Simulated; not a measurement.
**HgPd (P4/mmm): relaxation of the ions in Python**

Where do the atoms of HgPd (P4/mmm) settle in the given cell? Aim: a relaxation of the ions, for HgPd (P4/mmm), run from a script.

Computed with an electronic-structure code, driven from Python. Level of theory: DFT PBEsol, plane waves, PAW.

## 1. The structure

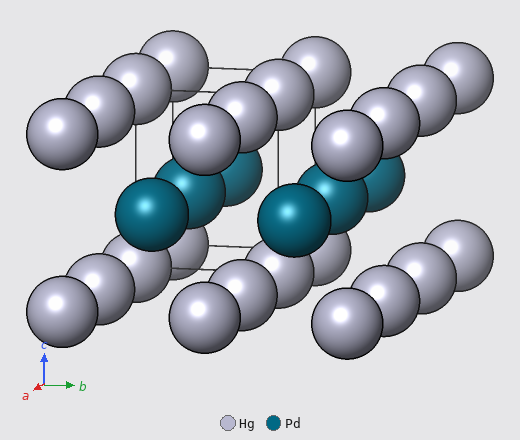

The structure that the script starts from, seen slightly off an axis (mercury light grey, palladium blue). 3×2×1 cells are drawn. Atoms on cell faces are repeated.

No structure file is read: the coordinates are typed or built in the script.

## 2. The code

File run_relax.py:

```python
"""Relax the ions of HgPd at fixed cell."""

from pathlib import Path

import dft
from ase import Atoms
from ase.neighborlist import neighbor_list
import numpy as np

params = {
    "xc": "PBEsol",
    "ecut": 470,
    "k_length": 17,
    "filling": "fermi_dirac",
    "fmax": 0.02,
}

lattice = dft.Lattice.of(
    [3.026, 0.0, 0.0],
    [0.0, 3.026, 0.0],
    [0.0, 0.0, 3.702],
)
sites = [
    ("Hg", [0.0, 0.0, 0.0]),
    ("Pd", [0.5, 0.5, 0.5]),
]
cell = dft.Crystal(lattice=lattice)
for symbol, position in sites:
    cell = cell.atom(symbol, position)
# push one atom off its site

base = (
    cell.move(1, to=[0.5, 0.5, 0.52701]).calculation()
    .functional(params["xc"])
    .basis(params["ecut"])
    .kpoints(length=params["k_length"])
    .occupations(params["filling"])
    .relax(force_tolerance=params["fmax"])
)
steps = []


def collect(event):
    if event["event"] == "relax_step":
        steps.append(event["data"])


out = base.session().plan().execute(on_event=collect)
r = out.report
for s in steps:
    flag = "" if s["accepted"] else "  (rejected)"
    print("step %2d  E = %.5f eV  largest force component = %.4f eV/A%s" % (s["step"], s["lagrangian_ev"], s["allowed_force_max_ev_ang"], flag))

first, last = steps[0], steps[-1]
symbols = [site.symbol for site in out.lattice.sites]
print(f"energy gained {first['lagrangian_ev'] - last['lagrangian_ev']:.4f} eV in {len(steps) - 1} steps")

final = Atoms(symbols, positions=last["positions_ang"], cell=out.lattice.cell_ang, pbc=True)
i, j, d = neighbor_list("ijd", final, 4.5)
print("neighbours within 1.15 times the shortest distance of each atom (A)")
for atom in range(len(final)):
    near = [m for m in np.argsort(d) if i[m] == atom]
    shell = [m for m in near if d[m] < 1.15 * d[near[0]]]
    print(f"{symbols[atom]}{atom} ({len(shell)}):", ", ".join(f"{symbols[j[m]]} {d[m]:.3f}" for m in shell))

print("relaxed fractional positions")
for site in out.lattice.sites:
    print(f"  {site.symbol:2s}", " ".join(f"{v % 1:8.5f}" for v in np.round(site.position_frac, 5)))

moved = np.linalg.norm(np.array(last["positions_ang"]) - np.array(first["positions_ang"]), axis=1)
print("displacement by atom (A):", " ".join(f"{s}:{d:.3f}" for s, d in zip(symbols, moved)))

energy = r["free_energy_ev"]
print("HgPd: {:.6f} eV = {:.6f} Ry = {:.6f} Ha".format(energy, energy / 13.605693, energy / 27.211386))
print("Fermi level {:.4f} eV, {} k-points, {} symmetry operations".format(r["fermi_energy_ev"], r["n_kpoints"], r["n_symmetry_ops"]))

lines = ["| quantity | value |", "|---|---|"]
lines.append(f"| free energy per atom | {r['free_energy_ev'] / len(out.lattice.sites):.4f} eV |")
lines.append(f"| Fermi level | {r['fermi_energy_ev']:.3f} eV |")
lines.append(f"| volume per atom | {r['setup']['cell_volume_ang3'] / len(out.lattice.sites):.3f} A^3 |")
lines.append(f"| valence electrons | {r['n_electrons']:g} |")
Path("summary.md").write_text("\n".join(lines) + "\n")

print(len(r["kpoints_frac"]), "irreducible k-points (fractions, weight)")
for k, weight in list(zip(r["kpoints_frac"], r["kweights"]))[:8]:
    print("  {:8.4f} {:8.4f} {:8.4f}".format(*k), f"{weight:10.6f}")
```

## 3. Launch

Command:

```sh
> python run_relax.py
```

The log of the run:

```text
step  1  E = -20575.13530 eV  largest force component = 0.7110 eV/A
step  2  E = -20575.15687 eV  largest force component = 0.4433 eV/A
step  3  E = -20575.17075 eV  largest force component = 0.0030 eV/A
step  4  E = -20575.17075 eV  largest force component = 0.0030 eV/A
energy gained 0.0355 eV in 3 steps
neighbours within 1.15 times the shortest distance of each atom (A)
Hg0 (12): Pd 2.829, Pd 2.829, Pd 2.829, Pd 2.829, Pd 2.830, Pd 2.830, Pd 2.830, Pd 2.830, Hg 3.026, Hg 3.026, Hg 3.026, Hg 3.026
Pd1 (12): Hg 2.829, Hg 2.829, Hg 2.829, Hg 2.829, Hg 2.830, Hg 2.830, Hg 2.830, Hg 2.830, Pd 3.026, Pd 3.026, Pd 3.026, Pd 3.026
relaxed fractional positions
  Hg  0.00000  0.00000  0.01356
  Pd  0.50000  0.50000  0.51345
displacement by atom (A): Hg:0.050 Pd:0.050
HgPd: -20575.170748 eV = -1512.247171 Ry = -756.123585 Ha
Fermi level 19.6395 eV, 30 k-points, 8 symmetry operations
30 irreducible k-points (fractions, weight)
    0.0000   0.0000   0.0000   0.005556
    0.0000   0.0000   0.2000   0.011111
    0.0000   0.0000   0.4000   0.011111
    0.0000   0.1667   0.0000   0.022222
    0.0000   0.1667   0.2000   0.044444
    0.0000   0.1667   0.4000   0.044444
    0.0000   0.3333   0.0000   0.022222
    0.0000   0.3333   0.2000   0.044444
```

Wall time 8.7 s (1 thread of Arm Neoverse V1, shared host); peak memory 0.43 GiB.

summary.md, as written:

```text
| quantity | value |
|---|---|
| free energy per atom | -10287.5854 eV |
| Fermi level | 19.640 eV |
| volume per atom | 16.949 A^3 |
| valence electrons | 38 |
```

Lines on the test bed's own set-up are left out of the output.

## 4. What the engine kept of the run

From the engine's report, whether the script printed it or not:

| item | value |
| --- | --- |
| SCF cycles in all | 18 |
| k-points solved | 30 |
| plane waves | 781 |
| bands | 23 |
| valence electrons | 38 |
| free energy (eV) | -20575.17075 |
| Fermi level (eV) | 19.640 |
| lowest empty less highest filled level on the mesh, by band count (eV) | -3.318 |

## 5. How the relaxation went

Relaxation path:

```
step  energy from step 1 (eV/cell)  largest force component (eV/Å)
   1                        0.0000                          0.7110
   2                       -0.0216                          0.4433
   3                       -0.0355                          0.0030
   4                       -0.0355                          0.0030
```

Step 1 is the start.

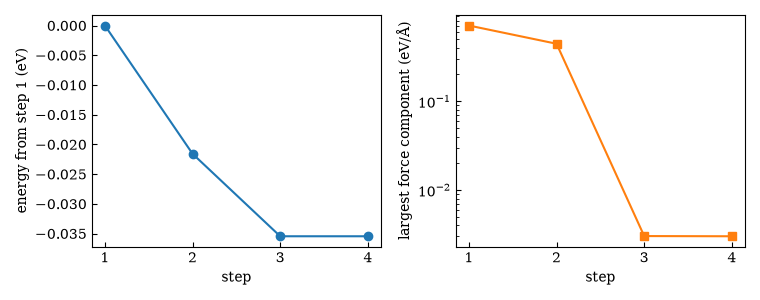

Energy and largest force along the relaxation.

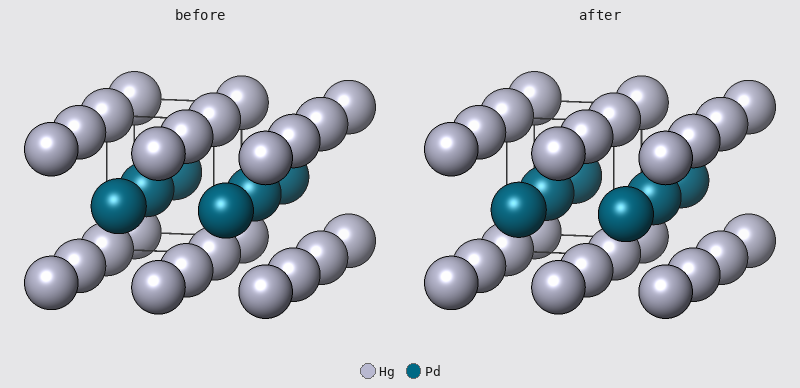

The structure before (left) and after (right) the relaxation, drawn at the same scale. The change is too small to see at this scale.

## 6. The same input on the command line

The engine's input of that run, saved to a file, gives the whole log.

File input.yaml:

```yaml
crystal:
  lattice:
    - [3.026, 0.0, 0.0]
    - [0.0, 3.026, 0.0]
    - [0.0, 0.0, 3.702]
  atoms:
    - { symbol: Hg, position: [0.0, 0.0, 0.0] }
    - { symbol: Pd, position: [0.5, 0.5, 0.52701] }
basis:
  ecutwfc: 470.0
kpoints:
  mp_grid: { grid: [6, 6, 5] }
hamiltonian:
  xc: pbesol
scf:
  occupations: { method: fermi_dirac }
relax:
  f_tol: 0.02
```

Command:

```sh
> dft run input.yaml --threads 1 --pin off --max-ram 3072MiB --backend cpu --events-out ev --progress --plain --runs-dir out
```

The log of the run, cut to the lines that bear on the results:

```text
Warning: RAYON_NUM_THREADS=1 ignored (pool sized by the plan → 1); use --threads N
[...]
Pseudopotentials: kind: paw
Pseudopotential: Hg, paw, valence charge 20, recommended cutoff 420 eV (normal), Hg.paw
Pseudopotential: Pd, paw, valence charge 18, recommended cutoff 420 eV (normal), Pd.paw
Functional definition: PBEsol
[...]
Crystal: 2 atoms, lattice volume = 33.898 Å³
Basis set: ecut = 470 eV, 781 PW (Γ), exchange–correlation on 48×48×54 points (8 copies of the dense FFT grid, shifted against one another)
Bands: 23, of which v1, the nominal top of the filled ones, is band 19 counted from 1 (18 counted from 0)
Symmetry: 8 space group operations
Space group: P4mm (ITA 99), of the structure as read, at distance tolerance 3.2e-5 Å
k-points: 30 of 180 (time reversal used)
[...]
relax step   3: F+E_penalty+E_count = -20575.17074690 eV  Δ(F+E_penalty+E_count) = -1.387e-2 eV  max|allowed force component| = 3.025e-3 eV/Å  Δτ_max = 0.0311 Å  (5 SCF iters, dr2 threshold 1.23e-5 eV, accepted)
[...]
relax step   4: F+E_penalty+E_count = -20575.17074813 eV  Δ(F+E_penalty+E_count) = -1.228e-6 eV  max|allowed force component| = 3.009e-3 eV/Å  Δτ_max = 0.0000 Å  (2 SCF iters, accepted)
SCF converged after 2 iterations
Free energy (F): -20575.170748 eV
[...]
E sigma→0 (E₀):  -20575.159898 eV
Entropy (-TS):   -0.021700 eV (-10.850 meV/atom)
Fermi energy:    19.639534 eV
[...]
--- Forces (eV/Å), atoms counted from 1 ---
  atom   1  Hg    -0.00000000     0.00000000    -0.00291615
  atom   2  Pd     0.00000000     0.00000000     0.00310182
[...]
--- Relaxed structure (4 steps of the walk, 4 accepted, 0 SCFs on fresh bases) ---
  F+E_penalty+E_count = -20575.17074813 eV   max|allowed force component| = 3.009e-3 eV/Å
  atoms:
    - { symbol: Hg, position: [1.272921311557988e-34, 0.0, 0.013561026045311191] }
    - { symbol: Pd, position: [0.5, 0.5, 0.5134489739546888] }
```

Wall time 7.5 s (1 thread of Arm Neoverse V1, shared host); peak memory 0.3 GiB.

Script and command line differ by 0.000 meV in the energy.

## 7. Summary of results

```
                    quantity                                 value
                 free energy  -20575.1707 eV (-10287.5854 eV/atom)
     moves of the relaxation                                     2
               energy gained                         17.7 meV/atom
last largest force component                           0.0030 eV/Å
```

After 2 moves the largest shift is 0.050 Å. The script had first distorted the structure, so the gain undoes that, in part or whole. Within 0.02 Å the atoms end in space group P4/mmm, from P4mm at the start. Notes:
- For a metal this k-point mesh is coarse: on a finer one energies can move by several to tens of meV an atom and pressures by half a GPa or more, differences at one mesh by less.
- Only differences from the Fermi energy are physical; the zero of the scale is a convention.
- Energies along a relaxation are free energies. A last row that repeats the one before re-solves the same geometry more tightly.
- Spin-orbit coupling, which matters for elements this heavy, is left out.
